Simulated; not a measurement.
# TiSiH₂ (quintet): inputs that go wrong at a displaced geometry (v1)

3 inputs are run for TiSiH₂ (quintet) as typed; the log has to tell whether the result can be used and what must change.

Program: an electronic-structure code, Gaussian basis. Level of theory: the settings change from run to run. These are calculated values, not measurements.

17 further runs of the same task are left out: 3 that didn't finish, 14 set aside as unsound or not needed.

### Step 1. What is computed

The geometry is a PBE0/def2-TZVP stationary point (not a proven minimum) with its atoms shifted at random (size 0.040 Å).

4 atoms, charge 0, spin multiplicity 5.

Atoms are counted from 1 here; the program's logs count them from 0.

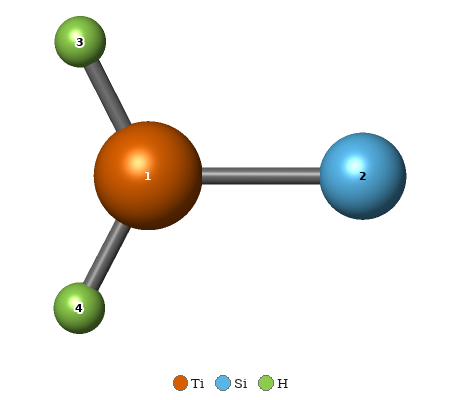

The structure; titanium orange, silicon blue, hydrogen green; atoms are numbered from 1 in the order of the file.

As a file:

```xyz
4
H2SiTi
Ti    0.00041    0.00551    0.88149
Si   -0.00042   -0.01063   -1.62294
H     0.04754    1.57655    1.66521
H    -0.05524   -1.54201    1.69501
```

### Step 2. Try 1

Contents of in.yaml:

```yaml
crystal:
  periodic: [false, false, false]
  atoms:
    - {symbol: Ti, position_ang: [0.000410, 0.005511, 0.881488]}
    - {symbol: Si, position_ang: [-0.000423, -0.010632, -1.622941]}
    - {symbol: H, position_ang: [0.047541, 1.576547, 1.665205]}
    - {symbol: H, position_ang: [-0.055236, -1.542005, 1.695008]}
basis:
  gaussian: {orbitals: def2-SVP}
magnetization: {spin_polarized: false, initial_magnetization: 4}
correlation: {method: fic_mrcisd_q, electrons: outside_noble_gas, active_space: {window: {electrons: 2, orbitals: 200}}}
scf: {lower_state_search: off}
```

Launch:

```bash
$ dft run in.yaml --threads 1 --pin off --events-out ev --progress --plain --max-ram 2393MiB
```

Output:

```text
Functional definition: HF
  name "HF"
  cite "Fock, Z. Phys. 61, 126 (1930) doi:10.1007/BF01340294"
  parent pbe
  exchange = exact_x
  correlation = 0
these checks for a lower state are left out or cut short: stability, starts, cluster_reference, orbital_swaps, neighbouring_geometries, increment
624 factors; integrals over basis functions are off by at most 1.0e-3 eV
mean field evaluation 1: about -30967.2243 eV, gradient 2.0e1 eV
mean field evaluation 2: about -30967.2719 eV, gradient 2.0e1 eV
mean field evaluation 4: about -30971.1188 eV, gradient 4.9e0 eV
mean field evaluation 8: about -30971.4867 eV, gradient 8.5e-1 eV
mean field evaluation 16: about -30971.5271 eV, gradient 1.1e-4 eV
mean field -30971.52710431 eV, -1138.1826278283 hartree, gradient 1.5e-6 eV, S^2 6.000000; 0 other end points of the search recorded, 0 dependent functions left out
reference -30971.52710431 eV, -1138.1826278283 hartree; 21, 17 occupied and 38, 42 virtual orbitals, 624 factors
Error: 2 electrons in 200 orbitals form no window around the highest filled level of the reference
```

Wall time 0.63 s (1 thread of Arm Neoverse V2, shared host).

**Diagnosis.** The run stopped with an error. The active window can't be built from these electrons and orbitals. To mend it, choose counts that fit the spin, the electrons and the basis.

### Step 3. Try 2

Contents of in.yaml:

```yaml
crystal:
  periodic: [false, false, false]
  atoms:
    - {symbol: Ti, position_ang: [0.000410, 0.005511, 0.881488]}
    - {symbol: Si, position_ang: [-0.000423, -0.010632, -1.622941]}
    - {symbol: H, position_ang: [0.047541, 1.576547, 1.665205]}
    - {symbol: H, position_ang: [-0.055236, -1.542005, 1.695008]}
basis:
  gaussian: {orbitals: def2-SVP}
magnetization: {spin_polarized: false, initial_magnetization: 4}
correlation: {method: fic_mrcisd_q, electrons: valence, active_space: {window: {electrons: 24, orbitals: 14}}}
```

Same command.

Output:

```text
Functional definition: HF
  name "HF"
  cite "Fock, Z. Phys. 61, 126 (1930) doi:10.1007/BF01340294"
  parent pbe
  exchange = exact_x
  correlation = 0
624 factors; integrals over basis functions are off by at most 1.0e-3 eV
mean field evaluation 1: about -30967.2243 eV, gradient 2.0e1 eV
mean field evaluation 2: about -30967.2719 eV, gradient 2.0e1 eV
mean field evaluation 4: about -30971.1188 eV, gradient 4.9e0 eV
mean field evaluation 8: about -30971.4867 eV, gradient 8.5e-1 eV
mean field evaluation 16: about -30971.5271 eV, gradient 1.1e-4 eV
mean field evaluation 32: about -30971.5260 eV, gradient 7.3e-2 eV
mean field evaluation 64: about -30971.5271 eV, gradient 9.1e-2 eV
mean field evaluation 96: about -30966.5122 eV, gradient 1.6e1 eV
mean field evaluation 128: about -30971.4480 eV, gradient 1.1e0 eV
mean field evaluation 160: about -30971.5271 eV, gradient 1.9e-4 eV
mean field -30971.52710431 eV, -1138.1826278283 hartree, gradient 1.5e-6 eV, S^2 6.000000; 12 other end points of the search recorded, 0 dependent functions left out
reference -30971.52710431 eV, -1138.1826278283 hartree; 21, 17 occupied and 38, 42 virtual orbitals, 624 factors
Error: with the contracted functions of a state the run needs 6.10 GiB of memory, and 2.33 GiB are given
refused for memory
```

Run time: 4.2 s. Hardware: 1 thread of Arm Neoverse V2, shared host.

**Diagnosis.** The program refused it for memory. The method needs more than --max-ram allows. Cure: a smaller space or basis, or more memory.

### Step 4. Try 3

Contents of in.yaml:

```yaml
crystal:
  periodic: [false, false, false]
  atoms:
    - {symbol: Ti, position_ang: [0.000410, 0.005511, 0.881488]}
    - {symbol: Si, position_ang: [-0.000423, -0.010632, -1.622941]}
    - {symbol: H, position_ang: [0.047541, 1.576547, 1.665205]}
    - {symbol: H, position_ang: [-0.055236, -1.542005, 1.695008]}
basis:
  gaussian: {orbitals: def2-SVP}
magnetization: {spin_polarized: false, initial_magnetization: 4}
correlation: {method: fic_mrcisd_q, electrons: valence}
output: {forces: true}
```

Same command.

Output:

```text
Error: this correlation method needs an active space: name one as the reference
```

Wall time 0.03 s (1 thread of Arm Neoverse V2, shared host).

Diagnosis: The run was refused. This method needs an active space and has none. Fix: add an active_space block.

### Step 5. Summary

| try | level | ended | cause | time |
| --- | --- | --- | --- | --- |
| 1 | MRCISD+Q(2,200)/def2-SVP | stopped by an error | the active window can't be built from these electrons and orbitals | 0.63 s |
| 2 | MRCISD+Q(24,14)/def2-SVP | out of memory | the method needs more than --max-ram allows | 4.2 s |
| 3 | 'fic_mrcisd_q'/def2-SVP | refused | this method needs an active space and has none | 0.03 s |

1 stopped by an error, 1 out of memory, 1 refused.
